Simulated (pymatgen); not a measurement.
# X-ray and neutron powder patterns of Ba₂CoMoO₆

Ba₂CoMoO₆, cubic, space group Fm3̄m (No. 225); a = 8.086 Å. Both patterns were computed from this one structure by kinematic theory, for Cu Kα₁ radiation (1.5406 Å) and neutrons of 1.225 Å (nuclear scattering alone). The axis Q = 4π sin θ/λ doesn’t depend on the wavelength, so lines of the same planes stand at the same place.

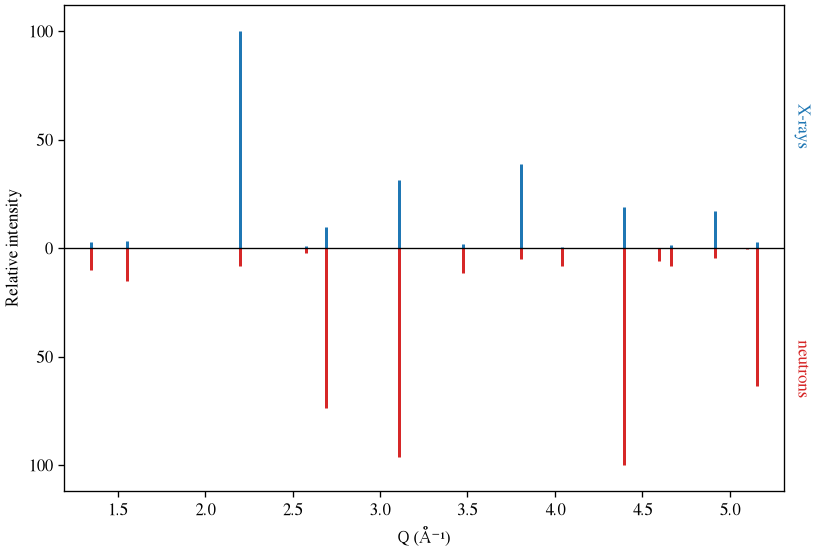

In the range that both cover, (220) (d = 2.859 Å) is the strongest line with X-rays and (440) (d = 1.429 Å) with neutrons. (440) goes from 19 % with X-rays to 100 % with neutrons. (220) goes from 100 % with X-rays to 8 % with neutrons. X-rays scatter from electrons, so Ba with 56 of them outweighs O with 8, and the atoms' scattering falls off towards high Q. Neutrons scatter from nuclei, without such a fall-off, and with scattering lengths that have nothing to do with the number of electrons: 5.1 fm for Ba, 6.7 fm for Mo, 2.5 fm for Co and 5.8 fm for O. Both patterns are scaled to their strongest line in the range shown; lines under about 0.5 % are missing.

Measured cost of the runs behind these results (pymatgen, Ba2CoMoO6), all on 1 thread of Arm Neoverse V1, shared host:

| run | wall time |
| --- | --- |
| X-ray powder pattern | 1.6 s |
| neutron powder pattern | 1.6 s |
